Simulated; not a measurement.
**Magnetic state of NaNiO2 from several starts**

Does NaNiO2 prefer parallel or opposed moments?

Method: PBEsol with U = 6 eV on Ni d; plane-wave spin-polarised DFT, collinear, PAW, self-consistent single point; PAW set soft_1.

### 1. The starting structure

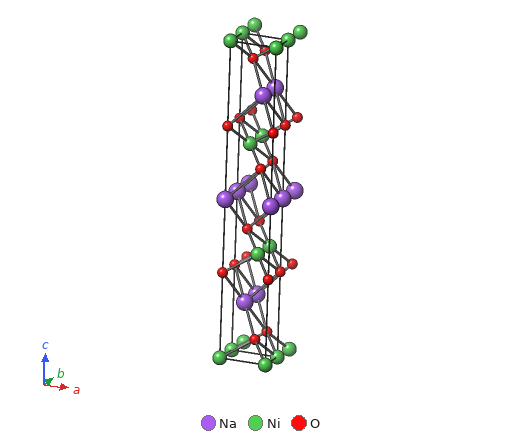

Start, viewed slightly off an axis; sodium purple, nickel green, oxygen red. 1×2×1 cells are drawn. This picture shows the conventional cell, with its axes. Bonds to atoms that aren't drawn are left out. Some periodic images of atoms are drawn too.

### 2. Order 1, typed as ferro +

The first start has every moment pointing the same way.

Contents of input.yaml:

```yaml
crystal:
  lattice:
    - [1.4725919176, 0.85020134, 5.1728483878]
    - [-1.4725919176, 0.85020134, 5.1728483878]
    - [0.0, -1.70040268, 5.1728483878]
  atoms:
    - { symbol: Na, position: [0.5, 0.5, 0.5] }
    - { symbol: Ni, position: [0.0, 0.0, 0.0], spin: 2.0 }
    - { symbol: O, position: [0.26896567, 0.26896567, 0.26896567] }
    - { symbol: O, position: [0.73103433, 0.73103433, 0.73103433] }
magnetization:
  spin_polarized: true
kpoints:
  mp_grid: { grid: [10, 10, 10] }
hamiltonian:
  xc: pbesol
  hubbard:
    sites: [{ species: Ni, l: d, u_eff: 6.0 }]
    projectors: ortho-atomic
  pseudopotentials: { kind: paw, paw: { folder: soft_1 }, xc_functional: pbe }
scf:
  occupations: { method: fermi_dirac, width: 0.05 }
checkpoint:
  write: ground.run
  compress: false
  write_wavefunctions: false
  write_every: 100000
output:
  write_density: true
  write_potential: true
  elf: true
  volumetric_format: npy
```

On the command line:

```sh
dft run input.yaml --threads 4 --pin off --max-ram 8192MiB --backend cpu --events-out ev --progress --plain --runs-dir out
```

Numbers of over 12 decimals in the logs are rounded to 6 here.

The log of the run:

```text
basis.fft_grid_basis auto: the FFT boxes are laid along the combinations [[1, -1, 0], [0, 1, 0], [0, -1, 1]] of the cell's own vectors, 2.945, 5.445 and 2.945 Å long. The dense box has 20×40×20 points. Along the cell's own vectors, as sized, it would have 40×40×40, 4.00 times as many. Of the 12 symmetry operations that the crystal satisfies within crystal.symmetry.tolerance (time reversal apart; of a slab, those that [...]
Engine: dft, x86_64-unknown-linux-gnu
Pseudopotentials: kind: paw
Pseudopotential: Na, paw, valence charge 9, recommended cutoff 420 eV (normal), soft_1/Na.paw
Pseudopotential: Ni, paw, valence charge 18, recommended cutoff 420 eV (normal), soft_1/Ni.paw
Pseudopotential: O, paw, valence charge 6, recommended cutoff 420 eV (normal), soft_1/O.paw
Functional definition: PBEsol
  exchange = pbesol_x
  correlation = pbesol_c
Crystal: 4 atoms, lattice volume = 38.858 Å³
Basis set: ecut = 420 eV, 755 PW (Γ), FFT grids on a1−a2, a2, −a2+a3
Bands: 25, of which v1, the nominal top of the filled ones, is band 20 counted from 1 (19 counted from 0)
Symmetry: 12 space group operations
Space group: R-3m (ITA 166), of the structure as read, at distance tolerance 3.4e-5 Å
Magnetic group: BNS 166.97 (UNI 1327), of the structure as read, at distance tolerance 3.4e-5 Å
k-points: 116 of 1000
Non-local potential: Na, projectors of the file, l = 0: 3, l = 1: 2, l = 2: 1
Non-local potential: Ni, projectors of the file, l = 0: 3, l = 1: 2, l = 2: 3, l = 3: 1
Non-local potential: O, projectors of the file, l = 0: 2, l = 1: 2, l = 2: 1
PAW form: soft (Blöchl's): semilocal exchange-correlation on the pseudo side does not see the compensation charge
PAW frozen core: Na, regenerated for the run's functional, and the local potential with it (the file was generated under x = pbe(κ = 0.804, μ = 0.219515), c = pbe(β = 0.066725))
PAW frozen core: Ni, regenerated for the run's functional, and the local potential with it (the file was generated under x = pbe(κ = 0.804, μ = 0.219515), c = pbe(β = 0.066725))
PAW frozen core: O, regenerated for the run's functional, and the local potential with it (the file was generated under x = pbe(κ = 0.804, μ = 0.219515), c = pbe(β = 0.066725))
PAW one-centre angular grid: Na, 110 points (default); XC on 64 Gauss nodes
PAW one-centre angular grid: Ni, 590 points (default); XC on 64 Gauss nodes
PAW one-centre angular grid: O, 110 points (default); XC on 64 Gauss nodes
Initial density: superposition of atomic densities (chi_scale 0.1, normalization cell, long waves kept (reshape's long-wave potential 0.11 eV rms))
Starting moments: Σ|m| = 2 μB on 1 of 4 sites
Initial wavefunctions: pseudopotential atomic-orbital guess
Functional: x = pbesol(κ = 0.804, μ = 0.123457), c = pbesol(β = 0.046)
SCF iter   1: F=—  HF=-8401.891640 eV  |F-HF|=—  |Δ(HF+E_count)|=         —  Δρ=2.58e-1 (↑7.62e-2 ↓2.58e-1)  dr2=2.90e1  dr2_m=3.91e0  M=0.931 μB ∫|m|=0.945 μB  β_m=0.30  ethr=3.10e-3  ⟨swp⟩=5.1  Hψ=22865  notcnv=0
preconditioner: auto → Kerker (q_TF=auto, 2.730 Å⁻¹)  [metal: Δε(μ)=0.007 eV  Ē_g=18.059 eV  σ=0.050 eV  W_gap=0.03  n_scr=16 (ndim 8)  ℏωp=32.1 eV  f_vac=0.000  D(μ)=2.16/eV (n_scr^D=22)]
spin=Collinear: Kerker preconditioning applied to the charge; magnetization (m = ρ↑ − ρ↓) channel mixes plain (no charge-response kernel on spin).
SCF iter   2: F=—  HF=-8398.664929 eV  |F-HF|=—  |Δ(HF+E_count)|=    3.23e0  Δρ=6.13e-2 (↑6.13e-2 ↓4.53e-2)  dr2=1.35e0  dr2_m=3.41e-1  M=1.091 μB ∫|m|=1.197 μB  β_m=0.30  ethr=3.10e-3  ⟨swp⟩=3.6  Hψ=15060  notcnv=0  defer=16
SCF iter   3: F=—  HF=-8398.992423 eV  |F-HF|=—  |Δ(HF+E_count)|=   3.27e-1  Δρ=3.72e-2 (↑3.43e-2 ↓3.72e-2)  dr2=6.03e-1  dr2_m=2.19e-1  M=1.000 μB ∫|m|=1.176 μB  β_m=0.30  ethr=3.10e-3  ⟨swp⟩=2.8  Hψ=11436  notcnv=0  defer=155
SCF iter   4: F=—  HF=-8399.303503 eV  |F-HF|=—  |Δ(HF+E_count)|=   3.11e-1  Δρ=1.84e-2 (↑1.53e-2 ↓1.84e-2)  dr2=1.48e-1  dr2_m=7.72e-2  M=1.000 μB ∫|m|=1.238 μB  β_m=1.00  ethr=1.55e-3  ⟨swp⟩=2.8  Hψ=13151  notcnv=0  defer=161
SCF iter   5: F=—  HF=-8399.508113 eV  |F-HF|=—  |Δ(HF+E_count)|=   2.05e-1  Δρ=1.99e-2 (↑1.10e-2 ↓1.99e-2)  dr2=3.78e-1  dr2_m=8.63e-3  M=1.000 μB ∫|m|=1.326 μB  β_m=1.00  ethr=3.79e-4  ⟨swp⟩=2.7  Hψ=11456  notcnv=0  defer=165
SCF iter   6: F=—  HF=-8399.578919 eV  |F-HF|=—  |Δ(HF+E_count)|=   7.08e-2  Δρ=5.18e-3 (↑5.18e-3 ↓4.83e-3)  dr2=5.81e-2  dr2_m=1.59e-3  M=1.000 μB ∫|m|=1.362 μB  β_m=1.00  ethr=3.79e-4  ⟨swp⟩=2.7  Hψ=9500  notcnv=0  defer=166
SCF iter   7: F=—  HF=-8399.638728 eV  |F-HF|=—  |Δ(HF+E_count)|=   5.98e-2  Δρ=1.32e-2 (↑1.32e-2 ↓1.27e-2)  dr2=1.65e-1  dr2_m=7.84e-5  M=1.000 μB ∫|m|=1.362 μB  β_m=0.30  ethr=1.49e-4  ⟨swp⟩=2.8  Hψ=10778  notcnv=0  defer=160
Mixer restart at iter 7: flushing history
spin-set hold released at iteration 7 (site moments contracting): the magnetisation degrees of freedom join the quasi-Newton model from the next iteration; the mixer history was flushed
SCF iter   8: F=—  HF=-8399.656387 eV  |F-HF|=—  |Δ(HF+E_count)|=   1.77e-2  Δρ=4.18e-3 (↑4.18e-3 ↓2.92e-3)  dr2=4.83e-3  dr2_m=2.38e-3  M=1.000 μB ∫|m|=1.406 μB  β_m=0.38  ethr=1.49e-4  ⟨swp⟩=2.5  Hψ=9609  notcnv=0  defer=160
SCF iter   9: F=—  HF=-8399.682929 eV  |F-HF|=—  |Δ(HF+E_count)|=   2.65e-2  Δρ=4.94e-3 (↑4.94e-3 ↓3.13e-3)  dr2=3.81e-3  dr2_m=4.47e-3  M=1.000 μB ∫|m|=1.442 μB  β_m=0.45  ethr=1.24e-5  ⟨swp⟩=2.0  Hψ=10664  notcnv=0  defer=160
SCF iter  10: F=—  HF=-8399.707783 eV  |F-HF|=—  |Δ(HF+E_count)|=   2.49e-2  Δρ=5.95e-3 (↑1.57e-3 ↓5.95e-3)  dr2=8.66e-3  dr2_m=4.87e-3  M=1.000 μB ∫|m|=1.510 μB  β_m=0.85  ethr=9.76e-6  ⟨swp⟩=2.0  Hψ=8062  notcnv=0  defer=160
SCF iter  11: F=—  HF=-8399.716369 eV  |F-HF|=—  |Δ(HF+E_count)|=   8.59e-3  Δρ=1.67e-3 (↑1.67e-3 ↓9.57e-4)  dr2=1.11e-3  dr2_m=2.33e-4  M=1.000 μB ∫|m|=1.598 μB  β_m=0.86  ethr=9.76e-6  ⟨swp⟩=2.0  Hψ=11878  notcnv=0  defer=160
SCF iter  12: F=—  HF=-8399.716357 eV  |F-HF|=—  |Δ(HF+E_count)|=   1.17e-5  Δρ=1.12e-3 (↑7.30e-4 ↓1.12e-3)  dr2=9.66e-4  dr2_m=1.80e-5  M=1.000 μB ∫|m|=1.612 μB  β_m=0.93  ethr=2.85e-6  ⟨swp⟩=2.0  Hψ=9297  notcnv=0  defer=160
SCF iter  13: F=—  HF=-8399.716275 eV  |F-HF|=—  |Δ(HF+E_count)|=   8.15e-5  Δρ=2.18e-4 (↑1.19e-4 ↓2.18e-4)  dr2=5.48e-5  dr2_m=5.37e-6  M=1.000 μB ∫|m|=1.608 μB  β_m=0.96  ethr=2.48e-6  ⟨swp⟩=2.3  Hψ=7177  notcnv=0  defer=160
SCF iter  14: F=—  HF=-8399.716290 eV  |F-HF|=—  |Δ(HF+E_count)|=   1.42e-5  Δρ=3.24e-4 (↑2.56e-4 ↓3.24e-4)  dr2=1.25e-4  dr2_m=6.75e-7  M=1.000 μB ∫|m|=1.606 μB  β_m=0.96  ethr=1.40e-7  ⟨swp⟩=2.0  Hψ=10170  notcnv=0  defer=160
SCF iter  15: F=—  HF=-8399.716269 eV  |F-HF|=—  |Δ(HF+E_count)|=   2.11e-5  Δρ=2.59e-5 (↑1.86e-5 ↓2.59e-5)  dr2=9.98e-7  dr2_m=4.57e-8  M=1.000 μB ∫|m|=1.606 μB  β_m=0.98  ethr=1.40e-7  ⟨swp⟩=2.0  Hψ=7521  notcnv=0  defer=160
SCF iter  16: F=-8399.716269 eV  HF=-8399.716269 eV  |F-HF|=2.63e-9  |Δ(HF+E_count)|=   5.11e-9  Δρ=6.68e-6 (↑4.73e-6 ↓6.68e-6)  dr2=2.57e-8  dr2_m=4.40e-9  M=1.000 μB ∫|m|=1.606 μB  ethr=2.56e-10  ⟨swp⟩=5.1  Hψ=20918  notcnv=0
SCF 1 converged in 16 iterations: F = -8399.716269 eV  dr2 = 2.57e-8
  greatest PAW one-centre occupation: 1.001 electrons in one spin orbital (limit 2), on the Ni atom at site 1 (counted from 0), in its partial waves of l = 1
SCF converged after 16 iterations
Magnetization: 1.0000 μB (20.0000 up, 19.0000 down)
Absolute magnetization: 1.6055 μB (∫|ρ↑−ρ↓|, with the PAW one-centre terms)
Spin contamination: 0.2524 ħ² per cell (⟨S²⟩ above its minimum at these occupations)
Per-site moments (μB) at R_I (Å): [(0.00491271, 0.959595), (1.226721, 0.813489), (-0.132009, 0.813489), (-0.132009, 0.813489)]
Free energy (F): -8399.716269 eV
Harris-Foulkes:  -8399.716269 eV  (|F-HF|=2.63e-9)
Internal energy: -8399.698544 eV  (E = F + TS)
E sigma→0 (E₀):  -8399.707406 eV
Entropy (-TS):   -0.017725 eV (-4.431 meV/atom)
Fermi energy:    9.200266 eV
--- Per-component energies (eV) ---
  E_band       = -598.722608
  E_kinetic    = 783.206680
  E_local      = -5670.485298  (includes V_loc(G=0)·N_el)
  E_nonlocal   = 271.047921
  E_hartree    = 2590.780505
  E_xc         = -289.422601
  E_vxc        = -373.234390  (∫ρ·V_xc dr)
  E_hubbard    = 1.863254  (on-site DFT+U / exact-exchange correction)
  E_vhub       = -21.287958  (the Hubbard potential's part of the band-sum identity)
  E_paw        = -2213.667243  (= ΣΔE_a)
  E_vpaw       = -769.538637  (= ΣTr[D̂ρ^β])
  E_aug_tail   = 0.002611  (compensation charges beyond the density's cutoff)
  E_ewald      = -3873.346932
  E_core_change = 0.322559  (= ΣΔE_core)
  E_smearing   = -0.017725  (= −TS)
  E_closure    = -0.000000  (closes the sum)
  Σ components = -8399.716269   (vs F -8399.716269, Δ=0.00e0)
--- Band table (eV; the first three rows and the last of 232) ---
  k-point 0 ↑: bands = [... 16 lower, 7.9071, 8.0479, 8.0479, 9.8419, 9.8419, 13.4816, 17.3842, 19.5690, ... 1 higher]
  k-point 1 ↑: bands = [... 16 lower, 7.7216, 7.9965, 8.0132, 9.4798, 9.7807, 13.9746, 17.8008, 19.7143, ... 1 higher]
  k-point 2 ↑: bands = [... 16 lower, 7.2938, 7.8236, 8.0592, 8.7151, 9.6881, 15.0991, 18.6247, 20.1193, ... 1 higher]
  k-point 115 ↓: bands = [... 16 lower, 7.4929, 7.7034, 7.7034, 12.4086, 12.4086, 15.5060, 16.1825, 19.1111, ... 1 higher]
Occupation matrices written to <dir>
```

Run time: 5 s. Hardware: 4 threads of Intel Xeon Platinum 8488C (Sapphire Rapids), shared host; peak memory 0.54 GiB.

Reading the cycles: dr2 is the Hartree energy of the density residual (eV), the measure of convergence; HF is the Harris–Foulkes estimate of the energy, which meets the free energy F at convergence.

Site moment by atom:

| atom | site moment (μB) |
| --- | --- |
| Na1 | 0.00 |
| Ni2 | 1.23 |
| O3 | -0.13 |
| O4 | -0.13 |

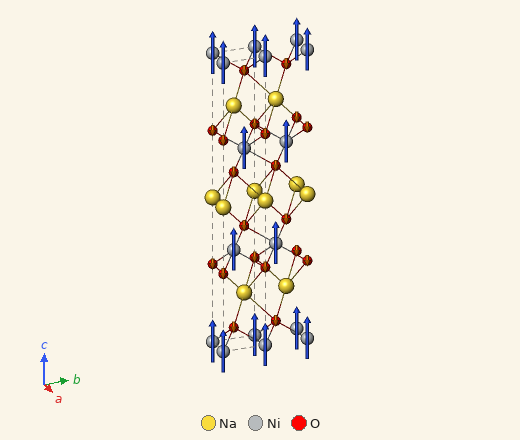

Site moment as arrows, the longest 1.23 μB. Up and down stand for the sign. Arrows give size and sign along the axis of quantisation, drawn up and down the page. Each arrow also spans its atom, so small moments look longer than they are. The two directions have two colours. Bonds to atoms that aren't drawn are left out. 1×2×1 conventional cells are drawn. Some periodic images of atoms are drawn too.

The run ends ferromagnetic, with moments up to 1.23 μB.

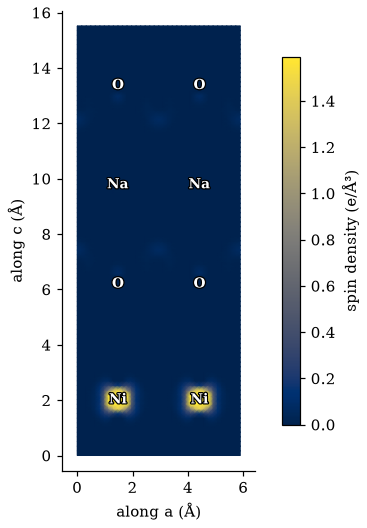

Spin density in the ac plane of the conventional cell at fractional y = 0.000, with atoms of Na and Ni and O within 0.2 Å of it. The map starts off the cell's origin, so that atoms lie inside it.

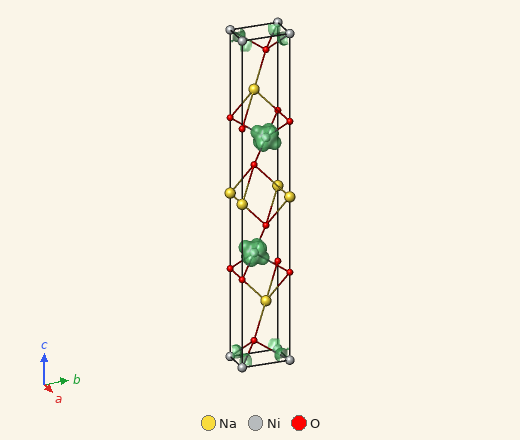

Surface of spin density = 0.21 e/Å³, which holds about 70 % of the integral of its size. Bonds to atoms that aren't drawn are left out.

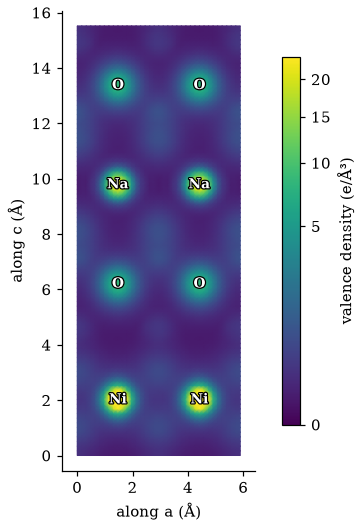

Valence density in the ac plane of the conventional cell at fractional y = 0.000, with atoms of Na and Ni and O within 0.2 Å of it. It is the smooth field of the valence electrons, not physical close to the nuclei. The map starts off the cell's origin, so that atoms lie inside it. The colour scale is stretched toward low values.

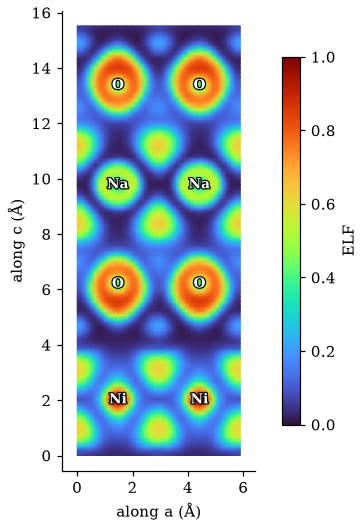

ELF in the ac plane of the conventional cell at fractional y = 0.000, with atoms of Na and Ni and O within 0.2 Å of it. It is the smooth field of the valence electrons, not physical close to the nuclei. The map starts off the cell's origin, so that atoms lie inside it.

### 3. Start 2: antiferro q=(0,0,1/2) +−

Wavevectors q are in fractions of the reciprocal vectors of the first cell as typed.

Opposed moments come next; the k mesh has the same density, so that energies compare.

To compare like with like, the orbital state of the lowest run so far is carried over.

The cell is doubled to 8 atoms to hold this order.

Contents of input.yaml:

```yaml
crystal:
  lattice:
    - [1.4725919176, 0.85020134, 5.1728483878]
    - [-1.4725919176, 0.85020134, 5.1728483878]
    - [0.0, -3.40080536, 10.3456967756]
  atoms:
    - { symbol: Na, position: [0.5, 0.5, 0.25] }
    - { symbol: Na, position: [0.5, 0.5, 0.75] }
    - { symbol: Ni, position: [0.0, 0.0, 0.0], spin: 2.0 }
    - { symbol: Ni, position: [0.0, 0.0, 0.5], spin: -2.0 }
    - { symbol: O, position: [0.26896567, 0.26896567, 0.134482835] }
    - { symbol: O, position: [0.26896567, 0.26896567, 0.634482835] }
    - { symbol: O, position: [0.73103433, 0.73103433, 0.365517165] }
    - { symbol: O, position: [0.73103433, 0.73103433, 0.865517165] }
magnetization:
  spin_polarized: true
kpoints:
  mp_grid: { grid: [10, 10, 5] }
hamiltonian:
  xc: pbesol
  hubbard:
    occupation_matrices:
      a1_more:
        matrix:
          - [0.9955, 0.0, 0.0, 0.0, 0.0]
          - [0.0, 0.9298, 0.0, 0.0, 0.0462]
          - [0.0, 0.0, 0.9298, 0.0462, 0.0]
          - [0.0, 0.0, 0.0462, 0.9612, 0.0]
          - [0.0, 0.0462, 0.0, 0.0, 0.9612]
      a1_less:
        matrix:
          - [0.9954, 0.0, 0.0, 0.0, 0.0]
          - [0.0, 0.5627, 0.0, 0.0, 0.3464]
          - [0.0, 0.0, 0.5627, 0.3464, 0.0]
          - [0.0, 0.0, 0.3464, 0.7199, 0.0]
          - [0.0, 0.3464, 0.0, 0.0, 0.7199]
    sites:
      - { site: 2, l: d, u_eff: 6.0, starting_ns: [{ spin: up, occupation_matrix: a1_more }, { spin: down, occupation_matrix: a1_less }] }
      - { site: 3, l: d, u_eff: 6.0, starting_ns: [{ spin: up, occupation_matrix: a1_less }, { spin: down, occupation_matrix: a1_more }] }
    projectors: ortho-atomic
  pseudopotentials: { kind: paw, paw: { folder: soft_1 }, xc_functional: pbe }
scf:
  occupations: { method: fermi_dirac, width: 0.05 }
  lower_state_search: "off"
checkpoint:
  write: ground.run
  compress: false
  write_wavefunctions: false
  write_every: 100000
```

The log of the run:

```text
[...]
Crystal: 8 atoms, lattice volume = 77.717 Å³
Basis set: ecut = 420 eV, 1509 PW (Γ), FFT grids on a1−a2, a2, −a1−a2+a3
Bands: 50, of which v1, the nominal top of the filled ones, is band 39 counted from 1 (38 counted from 0)
Symmetry: 4 space group operations
[...]
k-points: 141 of 500
[...]
Starting moments: Σ|m| = 4 μB on 2 of 8 sites
Starting magnetic order: antiferromagnet; a translation exchanges its spin sublattices: spin-degenerate at every k-point
[...]
SCF iter   1: F=—  HF=-16804.578972 eV  |F-HF|=—  |Δ(HF+E_count)|=         —  Δρ=1.51e-1 (↑1.51e-1 ↓1.51e-1)  dr2=3.76e1  dr2_m=4.28e0  M=0.000 μB ∫|m|=1.943 μB  β_m=0.30  ethr=3.10e-3  ⟨swp⟩=5.9  Hψ=24786  notcnv=0  defer=29
[...]
SCF iter  12: F=—  HF=-16799.335722 eV  |F-HF|=—  |Δ(HF+E_count)|=   5.51e-4  Δρ=4.18e-4 (↑4.18e-4 ↓4.18e-4)  dr2=3.86e-4  dr2_m=7.13e-6  M=0.000 μB ∫|m|=2.976 μB  β_m=0.30  ethr=1.27e-6  ⟨swp⟩=1.0  Hψ=6523  notcnv=0  defer=551
[...]
spin-set hold released at iteration 12 (settled: charge residual and site-moment steps within their bounds): the magnetisation degrees of freedom join the quasi-Newton model from the next iteration; the mixer history was flushed
SCF iter  13: F=—  HF=-16799.336041 eV  |F-HF|=—  |Δ(HF+E_count)|=   3.18e-4  Δρ=3.17e-4 (↑3.17e-4 ↓3.17e-4)  dr2=1.89e-4  dr2_m=1.53e-5  M=0.000 μB ∫|m|=2.978 μB  β_m=0.65  ethr=4.95e-7  ⟨swp⟩=1.0  Hψ=6564  notcnv=0  defer=551
[...]
SCF iter  21: F=-16799.336589 eV  HF=-16799.336589 eV  |F-HF|=7.80e-9  |Δ(HF+E_count)|=   1.88e-7  Δρ=3.15e-6 (↑3.15e-6 ↓3.15e-6)  dr2=8.28e-9  dr2_m=2.71e-9  M=0.000 μB ∫|m|=2.986 μB  ethr=1.08e-10  ⟨swp⟩=3.0  Hψ=15471  notcnv=0
SCF 1 converged in 21 iterations: F = -16799.336589 eV  dr2 = 8.28e-9
[...]
SCF converged after 21 iterations
Magnetization: 0.0000 μB (39.0000 up, 39.0000 down)
Absolute magnetization: 3.0049 μB (∫|ρ↑−ρ↓|, with the PAW one-centre terms)
[...]
Per-site moments (μB) at R_I (Å): [(-1.858262819365176e-16, 0.959595), (2.0587722025203185e-16, 0.959595), (1.228015, 0.813489), (-1.228015, 0.813489), (-0.00550327, 0.813489), (0.00550327, 0.813489), (0.00550327, 0.813489), (-0.00550327, 0.813489)]
Free energy (F): -16799.336589 eV
[...]
Internal energy: -16799.299442 eV  (E = F + TS)
E sigma→0 (E₀):  -16799.318015 eV
Entropy (-TS):   -0.037147 eV (-4.643 meV/atom)
Fermi energy:    9.227594 eV
[...]
--- Specified on-site occupations, and those of the state reported ---
  electrons in the specified blocks: 16.6762 specified, 16.6808 found
  site 2 (l=d) ↑: largest change of an orbital's occupation 0.0246; electrons 4.7775 specified, 4.7778 found; spectral distance 0.0306
  site 3 (l=d) ↓: largest change of an orbital's occupation 0.0246; electrons 4.7775 specified, 4.7778 found; spectral distance 0.0306
[...]
Occupation matrices written to <dir>
```

The job ended after 10 s (4 threads; peak memory 1.1 GiB; 40 s of CPU time).

Site moment by atom:

| atom | site moment (μB) |
| --- | --- |
| Na1 | 0.00 |
| Na2 | 0.00 |
| Ni3 | 1.23 |
| Ni4 | -1.23 |
| O5 | -0.01 |
| O6 | 0.01 |
| O7 | 0.01 |
| O8 | -0.01 |

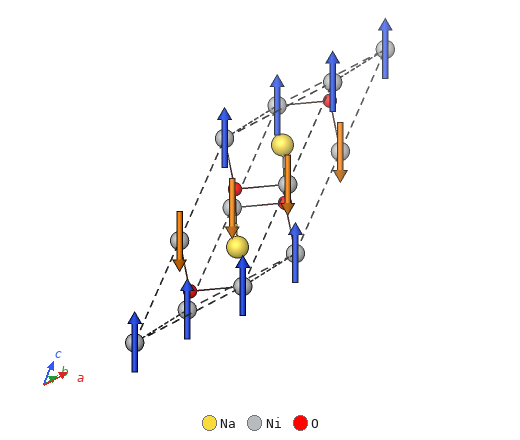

Site moment as arrows, the longest 1.23 μB. Up and down stand for the sign. Arrows give size and sign along the axis of quantisation, drawn up and down the page. The two directions have two colours. Bonds to atoms that aren't drawn are left out. Some periodic images of atoms are drawn too.

The run ends antiferromagnetic, with moments up to 1.23 μB, 12.0 meV an atom above the first run in free energy.

[end of part 1 of 2]

[Logs and program files are shortened in this print: banners, set-up blocks, solver, clock and traceback lines can be left out without a mark of their own.]

[Logs are printed without paths, hosts, clocks, repeated set-up lines and the standing remarks that a program may print on its own settings, such as how far it seeks lower states.]

[Hosts, paths, dates, database ids (printed as entryN), source tags and the programs' standing remarks are cut or masked in the printed files.]

[Where a cell is said to come from a database of computed structures, the database is the Materials Project.]
